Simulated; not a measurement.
# Polarisability and absorbance of two-dimensional MgH2S2 (model structure), part 2 of 2

Wanted: the polarisability per area and the absorbance of a MgH2S2 (model structure) sheet. The structure is a model built here, which may or may not match a known phase.

DFT, PBE, plane-wave PAW, default files, scalar-relativistic, independent-particle optical response without local fields.

So far: Set-up; Relaxation.

**3. Ground state and bands**

First the ground state: is it a metal or has it a gap?

This step: DFT, PBE, plane-wave PAW, default files, scalar-relativistic, ground state.

The cell differs from the one that the last finished run ended in (c 33.406 → 20.170 Å).

Contents of input.yaml:

```yaml
crystal:
  lattice:
    - [4.0019911429, -0.0044085401, 0.0]
    - [2.0104448883, 3.4603560358, 0.0]
    - [0.0, 0.0, 20.17]
  atoms:
    - { symbol: S, position: [-0.036848222, 0.0287509471, 0.5611142134] }
    - { symbol: S, position: [0.6294032649, 0.695002434, 0.4388857866] }
    - { symbol: Mg, position: [0.2962460041, 0.3619082079, 0.5] }
    - { symbol: H, position: [0.9629116764, 0.0281714055, 0.6280625811] }
    - { symbol: H, position: [0.6299828065, 0.6952425356, 0.3719374189] }
kpoints:
  mp_grid: { grid: [8, 8, 1] }
  band_path:
    path:
      - [0.0, 0.0, 0.0]
      - [0.33302073, -0.33302073, 0.0]
      - [0.66697927, 0.33302073, 0.0]
      - [0.5, 0.5, 0.0]
      - [0.0, 0.0, 0.0]
    npoints: 15
scf:
  occupations: { method: fermi_dirac, width: 0.05 }
  n_extra_bands: 9
hamiltonian:
  xc: pbe
  pseudopotentials: { kind: paw }
output:
  forces: true
  stress: true
  populations: true
  write_bands: true
```

Command:

```sh
> dft run input.yaml --threads 4 --pin off --max-ram 8192MiB --backend cpu --events-out ev --progress --plain --runs-dir out
```

Numbers of over 12 decimals in the logs are rounded to 6 here.

What it wrote:

```text
[...]
Crystal: 5 atoms, lattice volume = 279.499 Å³
Basis set: ecut = 420 eV, 5503 PW (Γ), exchange–correlation on 54×54×270 points (8 copies of the dense FFT grid, shifted against one another)
Bands: 21, of which v1, the nominal top of the filled ones, is band 12 counted from 1 (11 counted from 0)
Symmetry: 2 space group operations
[...]
k-points: 21 of 64 (time reversal used)
[...]
SCF iter   1: F=—  HF=-3762.783841 eV  |F-HF|=—  |Δ(HF+E_count)|=         —  Δρ=1.23e-3  dr2=1.37e-2  ethr=1.77e-3  ⟨swp⟩=7.3  Hψ=2861  notcnv=0  defer=4
[...]
SCF iter   7: F=-3762.782764 eV  HF=-3762.782764 eV  |F-HF|=1.38e-8  |Δ(HF+E_count)|=   4.27e-7  Δρ=2.15e-6  dr2=8.88e-9  ethr=4.17e-10  ⟨swp⟩=11.0  Hψ=2387  notcnv=0
SCF 1 converged in 7 iterations: F = -3762.782764 eV  dr2 = 8.88e-9
[...]
NSCF: frozen V_eff on 61 k-points
SCF converged after 7 iterations
Free energy (F): -3762.782764 eV
[...]
Internal energy: -3762.782764 eV  (E = F + TS)
E sigma→0 (E₀):  -3762.782764 eV
Fermi energy:    -0.994835 eV
[...]
--- Forces (eV/Å), atoms counted from 1 ---
  atom   1  S     -0.00029515    -0.00040799     0.00067428
  atom   2  S      0.00050109     0.00004969    -0.00067428
  atom   3  Mg     0.00002590    -0.00004506     0.00000000
  atom   4  H     -0.00039370     0.00004209    -0.00051530
  atom   5  H      0.00016179     0.00036138     0.00051530
  max |Σ_I F_I| component: 1.19e-7 eV/Å
--- Stress (GPa, compression-positive) ---
       -0.000327      -0.005360      -0.001383
       -0.005360       0.005917      -0.000795
       -0.001383      -0.000795      -0.000567
  P = ⅓ Tr σ = 0.0017 GPa (0.017 kbar)
--- Band table (eV; the first three rows and the last of 21) ---
  k-point 0: bands = [... 8 lower, -3.4303, -3.4259, -2.8392, -2.8289, 0.7111, 1.4567, 1.4795, 2.2291, ... 5 higher]
  k-point 1: bands = [... 8 lower, -3.8530, -3.5889, -3.2043, -2.8236, 1.0128, 1.5702, 1.9554, 2.4779, ... 5 higher]
  k-point 2: bands = [... 8 lower, -4.6374, -3.8874, -3.8721, -2.8630, 1.5649, 1.8461, 2.4265, 3.0362, ... 5 higher]
  k-point 20: bands = [... 8 lower, -5.3480, -4.5605, -4.2030, -2.9689, 1.8174, 2.2302, 2.4768, 3.9775, ... 5 higher]
--- Löwdin populations: 5 sites ---
  site symbol       q [e]
     0      S      6.7301
     1      S      6.7301
     2     Mg      8.5584
     3      H      0.8504
     4      H      0.8504
  spilling = 0.011694 (of n_electrons = 24.000000)
```

Wall time 4.8 s (4 threads of INTEL XEON PLATINUM 8581C at 2.10GHz (Emerald Rapids), shared host); peak memory 0.66 GiB.

Reading the cycles: dr2 is the Hartree energy of the density residual (eV), the measure of convergence; HF is the Harris–Foulkes estimate of the energy, which meets the free energy F at convergence.

Numbers from this step:

| Quantity | Value |
| --- | --- |
| free energy | -3762.7828 eV |
| Fermi energy | -0.9948 eV |
| gap by band count | 3.528 eV |
| electrons | 24 |
| symmetry operations | 2 |
| gap on the k-mesh | 3.528 eV |
| gap on the path | 3.528 eV |
| least direct gap on the path | 3.540 eV |

There is a gap, 3.53 eV on the path, so no carriers' term is needed.

Electronic bands along the path, in eV, zero at the Fermi level; v1 is the highest filled band, c1 the lowest empty one:

| point | v4 | v3 | v2 | v1 | c1 | c2 | c3 | c4 |
| --- | --- | --- | --- | --- | --- | --- | --- | --- |
| Γ | -2.44 | -2.43 | -1.84 | -1.83 | 1.71 | 2.45 | 2.47 | 3.22 |
| X | -4.84 | -3.24 | -3.24 | -3.02 | 3.67 | 3.68 | 4.30 | 5.62 |
| A1 | -4.84 | -3.24 | -3.24 | -3.02 | 3.67 | 3.68 | 4.30 | 5.62 |
| Y | -4.35 | -3.57 | -3.21 | -1.97 | 2.81 | 3.23 | 3.47 | 4.97 |
| Γ | -2.44 | -2.43 | -1.84 | -1.83 | 1.71 | 2.45 | 2.47 | 3.22 |

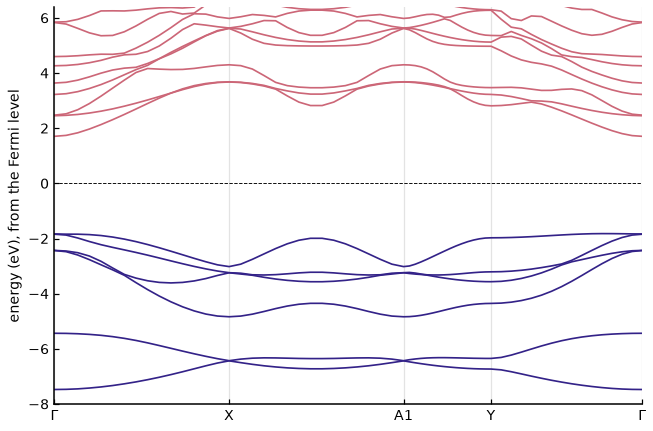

Electronic bands along the path; lines of filled and empty bands in two colours.

**4. Spectrum**

The spectrum is a sum over vertical transitions between filled and empty bands at the fixed density, so many empty bands are needed.

This step: DFT, PBE, plane-wave PAW, default files, scalar-relativistic, independent-particle optical response without local fields.

input.yaml, the sections that differ from step 3:

```yaml
kpoints:
  mp_grid: { grid: [8, 8, 1] }
scf:
  occupations: { method: fixed }
output:
  optics:
    e_range: [0, 12]
    de: 0.05
    sigma: 0.15
    nscf_kmesh: { grid: [12, 12, 1] }
    bands: { spectra_wanted_up_to: 12 }
# crystal, hamiltonian: as in step 3
```

What it wrote:

```text
[...]
Crystal: 5 atoms, lattice volume = 279.499 Å³
Basis set: ecut = 420 eV, 5503 PW (Γ)
Bands: 17, of which v1, the nominal top of the filled ones, is band 12 counted from 1 (11 counted from 0)
Symmetry: 2 space group operations
[...]
k-points: 21 of 64 (time reversal used)
[...]
SCF iter   1: F=—  HF=-3762.783881 eV  |F-HF|=—  |Δ(HF+E_count)|=         —  Δρ=1.22e-3  dr2=1.36e-2  ethr=1.77e-3  ⟨swp⟩=5.0  Hψ=1758  notcnv=0  defer=55
[...]
SCF iter   9: F=-3762.782813 eV  HF=-3762.782813 eV  |F-HF|=1.05e-11  |Δ(HF+E_count)|=  1.75e-10  Δρ=2.51e-8  dr2=2.26e-12  ethr=1.00e-12  ⟨swp⟩=10.8  Hψ=2051  notcnv=0
SCF 1 converged in 9 iterations: F = -3762.782813 eV  dr2 = 2.26e-12
[...]
output.optics: what the bands over the 51 summed would add to eps1, eps2 and the energy-loss function is held between a lower and an upper bound (8 Lanczos steps). eps1, eps2 and their loss function (loss_summed_bands) are given on every row as the summed bands alone make them. Along an axis, on a row where the two bounds hold the loss function to about 1 % of the greater of itself and 0.5 % of |1/eps|, its cell (loss_completed) is given, with the completed eps1 and eps2 that it is formed of (a cell that is left empty reads nan in the table and null in the record). The two bounds hold it so along every axis on all 241 rows up to 12.000 eV. [rest of the remark cut]
SCF converged after 9 iterations
Free energy (F): -3762.782813 eV
[...]
Internal energy: -3762.782813 eV  (E = F + TS)
E sigma→0 (E₀):  -3762.782813 eV
Fermi energy:    -2.816503 eV
[...]
--- Band table (eV; the first three rows and the last of 21) ---
  k-point 0: bands = [... 8 lower, -3.4302, -3.4259, -2.8391, -2.8288, 0.7118, 1.4575, 1.4801, 2.1794, ... 1 higher]
  k-point 1: bands = [... 8 lower, -3.8529, -3.5889, -3.2042, -2.8235, 1.0135, 1.5715, 1.9554, 2.4187, ... 1 higher]
  k-point 2: bands = [... 8 lower, -4.6374, -3.8874, -3.8721, -2.8630, 1.5657, 1.8473, 2.4266, 2.9816, ... 1 higher]
  k-point 20: bands = [... 8 lower, -5.3480, -4.5605, -4.2029, -2.9689, 1.8175, 2.2306, 2.4772, 3.9784, ... 1 higher]
```

It took 26 s on 4 threads; peak memory 1.2 GiB.

This step gave:

| Item | Value |
| --- | --- |
| static polarisability along x | 1.448 Å |
| onset (0.5 % absorbance, or the direct gap if higher) | 3.541 eV |
| strongest absorbance peak | 6.124 eV |
| peak absorbance | 16.21 % |
| least direct gap on the mesh | 3.541 eV |
| bands summed | 51 |
| spectra valid up to | 16.07 eV |
| program's estimate of the k-sum error in Im epsilon | 0.07 % |
| electrons in the f-sum | 13.22 |

The absorbance of the free sheet, E ∥ x or y has structure finer than the step of the table below, so its rows give means over 0.5 eV, whole bins alone (the curve runs from 0 to 12 eV). Peaks (eV: height): 6.10: 16.1, 7.35: 12.6, 8.25: 12.9, 10.35: 9.05.

Absorbance of the free sheet, E ∥ x or y against photon energy; means over each step:

| photon energy (eV) | absorbance of the free sheet, E ∥ x or y (%) |
| --- | --- |
| 3.0 | 3.0e-4 |
| 3.5 | 0.638 |
| 4.0 | 1.12 |
| 4.5 | 1.14 |
| 5.0 | 3.79 |
| 5.5 | 5.43 |
| 6.0 | 12.2 |
| 6.5 | 12.4 |
| 7.0 | 9.06 |
| 7.5 | 11.3 |
| 8.0 | 10.2 |
| 8.5 | 11.6 |
| 9.0 | 9.93 |
| 9.5 | 7.83 |
| 10.0 | 7.07 |
| 10.5 | 8.23 |
| 11.0 | 6.52 |
| 11.5 | 6.58 |

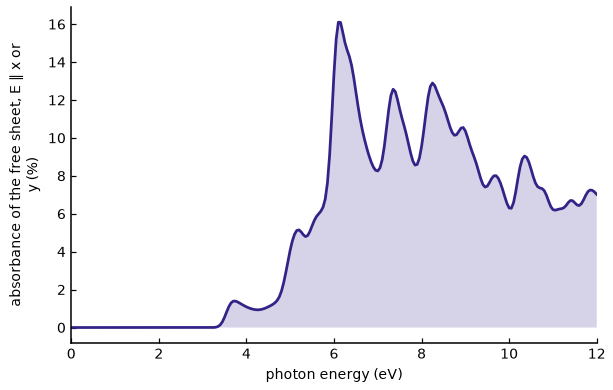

Absorbance of the free sheet, E ∥ x or y, plotted against photon energy.

The Im polarisability per area, E ∥ x or y has structure finer than the step of the table below, so its rows give means over 0.5 eV, whole bins alone (the curve runs from 0 to 12 eV). Peaks (eV: height): 6.10: 5.00, 7.35: 3.09, 8.25: 2.83.

The Im polarisability per area, E ∥ x or y by photon energy; means over each step:

| photon energy (eV) | Im polarisability per area, E ∥ x or y (Å) |
| --- | --- |
| 3.0 | 1.5e-4 |
| 3.5 | 0.280 |
| 4.0 | 0.447 |
| 4.5 | 0.401 |
| 5.0 | 1.23 |
| 5.5 | 1.64 |
| 6.0 | 3.69 |
| 6.5 | 3.45 |
| 7.0 | 2.24 |
| 7.5 | 2.68 |
| 8.0 | 2.24 |
| 8.5 | 2.43 |
| 9.0 | 1.93 |
| 9.5 | 1.41 |
| 10.0 | 1.20 |
| 10.5 | 1.35 |
| 11.0 | 0.999 |
| 11.5 | 0.964 |

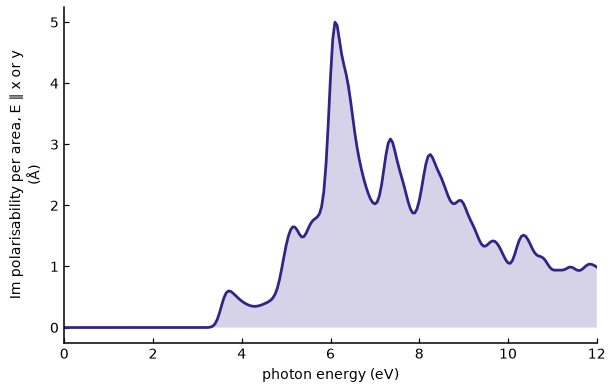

Im polarisability per area, E ∥ x or y, plotted against photon energy.

The Re polarisability per area, E ∥ x or y by photon energy:

| photon energy (eV) | Re polarisability per area, E ∥ x or y (Å) |
| --- | --- |
| 0 | 1.45 |
| 1 | 1.48 |
| 2 | 1.59 |
| 3 | 1.88 |
| 4 | 2.03 |
| 5 | 3.14 |
| 6 | 3.87 |
| 7 | 0.536 |
| 8 | 0.462 |
| 9 | -0.851 |
| 10 | -0.618 |
| 11 | -0.716 |
| 12 | -0.648 |

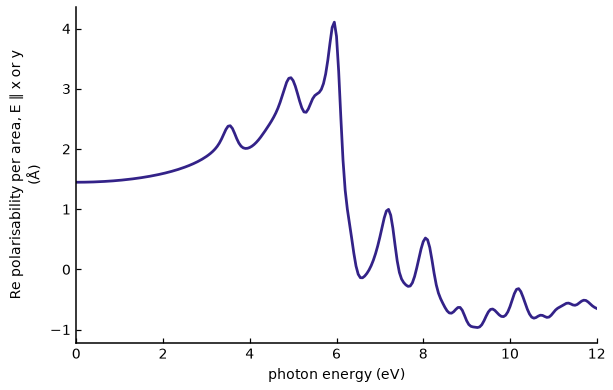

Re polarisability per area, E ∥ x or y, plotted against photon energy.

**5. Static response with local fields**

Perturbation theory gives the static response with local fields and the functional's kernel, and it needs no empty bands.

This step: DFT, PBE, plane-wave PAW, default files, scalar-relativistic, static field response by perturbation theory with local fields.

Edit input.yaml of step 4 so:

```diff
@@ -11,2 +11,3 @@
     - { symbol: H, position: [0.6299828065, 0.6952425356, 0.3719374189] }
+  periodic: [true, true, false]
 kpoints:
@@ -18,8 +19,2 @@
   pseudopotentials: { kind: paw }
-output:
-  optics:
-    e_range: [0, 12]
-    de: 0.05
-    sigma: 0.15
-    nscf_kmesh: { grid: [12, 12, 1] }
-    bands: { spectra_wanted_up_to: 12 }
+dielectric: {}
```

What it wrote:

```text
[...]
Warning: crystal.symmetry: narrowed to the stabiliser of the run's FFT grids — unitary ops 2 → 1. A dielectric: run reduces its k-points by its symmetry operations and, unless it solves one direction alone, fills in the field directions that it does not solve by them, which is exact only for operations that map its FFT grids onto themselves: under any other, a row that it fills in would bear another direction's share of the grids' error, or an atom's Born charges a like atom's. Excluded: 1 operation. The run can therefore solve more perturbations, solve them on more k-points, or both, and cost more. [rest of the remark cut]
[...]
Crystal: 5 atoms, lattice volume = 472.974 Å³
Basis set: ecut = 420 eV, 9307 PW (Γ), exchange–correlation on 54×54×480 points (8 copies of the dense FFT grid, shifted against one another)
Bands: 17, of which v1, the nominal top of the filled ones, is band 12 counted from 1 (11 counted from 0)
Symmetry: 2 space group operations
k-points: 34 of 64 (irreducible under 1 space group operation, time reversal used)
[...]
SCF iter   1: F=—  HF=-3762.783457 eV  |F-HF|=—  |Δ(HF+E_count)|=         —  Δρ=9.48e-4  dr2=1.33e-2  ethr=1.77e-3  ⟨swp⟩=6.4  Hψ=3113  notcnv=0  defer=94
[...]
SCF iter   9: F=-3762.782754 eV  HF=-3762.782754 eV  |F-HF|=1.46e-11  |Δ(HF+E_count)|=   1.01e-9  Δρ=5.18e-8  dr2=8.40e-12  ethr=1.00e-12  ⟨swp⟩=17.3  Hψ=3943  notcnv=0
SCF 1 converged in 9 iterations: F = -3762.782754 eV  dr2 = 8.40e-12
[...]
DFPT response loops at Γ: preconditioner auto → none (the input reference at scf.mixing.eps_inf says where Resta's filter doesn't serve); β = 0.50; Broyden in place of MSR1
── the response to a field inside a basis, on 8×8×1 k-points: an SCF that follows is theirs, and a resumed run solves both again ──
Bands: 13, of which v1, the nominal top of the filled ones, is band 12 counted from 1 (11 counted from 0)
k-points: 32 of 64 (irreducible under 1 space group operation, time reversal used)
[...]
Eigensolver: Dense (32 Hₖ)
SCF iter   1: F=—  HF=-3762.780381 eV  |F-HF|=—  |Δ(HF+E_count)|=         —  Δρ=5.28e-5  dr2=3.09e-6  ethr=1.00e-1
[...]
SCF iter   4: F=-3762.780387 eV  HF=-3762.780387 eV  |F-HF|=7.94e-10  |Δ(HF+E_count)|=   2.06e-8  Δρ=5.81e-7  dr2=1.32e-9  ethr=4.74e-10
SCF 1 converged in 4 iterations: F = -3762.780387 eV  dr2 = 1.32e-9
[...]
SCF converged after 9 iterations
Free energy (F): -3762.782754 eV
[...]
Internal energy: -3762.782754 eV  (E = F + TS)
E sigma→0 (E₀):  -3762.782754 eV
Fermi energy:    -4.971880 eV
[...]
--- Band table (eV; the first three rows and the last of 34) ---
  k-point 0: bands = [... 8 lower, -5.5856, -5.5812, -4.9945, -4.9842, -1.4429 (-1.4429°), -0.7051 (-0.7052°), -0.6797 (-0.6797°), 0.1388, ... 1 higher]
  k-point 1: bands = [... 8 lower, -6.0083, -5.7443, -5.3596, -4.9789, -1.1407 (-1.1407°), -0.5925 (-0.5926°), -0.2010 (-0.2010°), 0.3871, ... 1 higher]
  k-point 2: bands = [... 8 lower, -6.7928, -6.0428, -6.0274, -5.0183, -0.5889 (-0.5889°), -0.3113 (-0.3113°), 0.2695 (0.2695°), 0.9483, ... 1 higher]
  k-point 33: bands = [... 8 lower, -7.5034, -6.7159, -6.3583, -5.1242, -0.3379, 0.0749, 0.3216, 1.8238, ... 1 higher]
  ° read free of the cell's end (the report's vacuum.weakly_bound_levels)
--- Dielectric response (ions clamped): 3 representative field directions + reference, inside a basis on a mesh of 64 k-points (Σ response iterations 18) ---
  ε∞ (high-frequency dielectric tensor):
        1.479285    -0.000096    -0.000058
       -0.000096     1.479397    -0.000033
       -0.000058    -0.000033     1.132284
  α∞ (the layer's polarisability for a field applied outside it; Å, Gaussian; ε∞ is over the cell's 34.132 Å):
        1.301808    -0.000261    -0.000158
       -0.000261     1.302112    -0.000091
       -0.000158    -0.000091     0.359304
  Born effective charges Z* (e; rows j = field, columns β = displacement):
    site 0:
        -1.15633   -0.00031   -0.00131
        -0.00044   -1.15572   -0.00065
        -0.00045   -0.00033   -0.20208
    site 1:
        -1.15620   -0.00051   -0.00122
        -0.00039   -1.15584   -0.00080
        -0.00052   -0.00022   -0.20208
    site 2:
         2.34633    0.00158    0.00119
         0.00158    2.34449    0.00069
         0.00026    0.00015    0.42987
    site 3:
        -0.01690   -0.00040    0.00063
        -0.00037   -0.01647    0.00045
         0.00031    0.00027   -0.01285
    site 4:
        -0.01691   -0.00036    0.00070
        -0.00039   -0.01646    0.00032
         0.00039    0.00013   -0.01285
  Z* charge neutrality: 2.376e-3 e pre-enforcement
  solved inside a basis spanned on kpoints, on 8×8×1 k-points, its susceptibility summed on 12×12×1: ε∞ is read to err by 2.1e-3, Z* by 1.1e-2 e (field_mesh: kpoints solves on kpoints); Z* is corrected for what the basis lacks
```

Run time: 48 s. Hardware: 4 threads; peak memory 1.8 GiB.

Read-outs, printed or worked out from the files:

- static polarisability along x: 1.302 Å

Polarisability per area with local fields (Å):

```
1.30 0.00 0.00
0.00 1.30 0.00
0.00 0.00 0.36
```

Diagonal elements. Born, by row:

| atom | Z*xx (e) | Z*yy (e) | Z*zz (e) |
| --- | --- | --- | --- |
| S1 | -1.156 | -1.156 | -0.202 |
| S2 | -1.156 | -1.156 | -0.202 |
| Mg3 | 2.346 | 2.344 | 0.43 |
| H4 | -0.017 | -0.016 | -0.013 |
| H5 | -0.017 | -0.016 | -0.013 |

The principal values of the polarisability per area with local fields are 0.36, 1.30 and 1.30 Å.

**6. Results**

| Property | Result |
| --- | --- |
| gap on the path | 3.53 eV |
| least direct gap on the path | 3.54 eV |
| static polarisability along x | 1.45 Å |
| onset (0.5 % absorbance, or the direct gap if higher) | 3.54 eV |
| strongest absorbance peak | 6.12 eV |
| peak absorbance | 16.2 % |
| static polarisability along x (static response with local fields) | 1.30 Å |

In words: At this level (PBE, independent particles) the MgH2S2 sheet has a static in-plane polarisability of 1.45 Å (1.30 Å with local fields) and absorbs 0.0 % of green light at normal incidence. The gap on the path, 3.53 eV, is indirect by a hair: the least direct gap lies 12 meV higher. Lines 0.15 eV wide carry a tail of absorption under the direct gap, past the threshold already at 3.49 eV. In the base run the highest peak of the absorbance is 16.2 % of normally incident light, at 6.12 eV (E ∥ x, up to 12 eV). With local fields and the functional's kernel the static response is 1.30 against 1.45 for independent particles (-10 %). In the base spectrum excitons and phonon-assisted transitions are missing, and so are local fields; PBE gaps are as a rule too small, which pulls the onset down and the polarisability up. In the base run ε includes the program's bounded estimate of what the bands above those summed add. In the base run the cell is 20.2 Å high, and the in-plane polarisability is (ε − 1) times that height over 4π; a run in another cell uses its own height.

[Logs are printed without paths, hosts, clocks, repeated set-up lines and the standing remarks that a program may print on its own settings, such as how far it seeks lower states.]

[Hosts, paths, dates, database ids (printed as entryN), source tags and the programs' standing remarks are cut or masked in the printed files.]
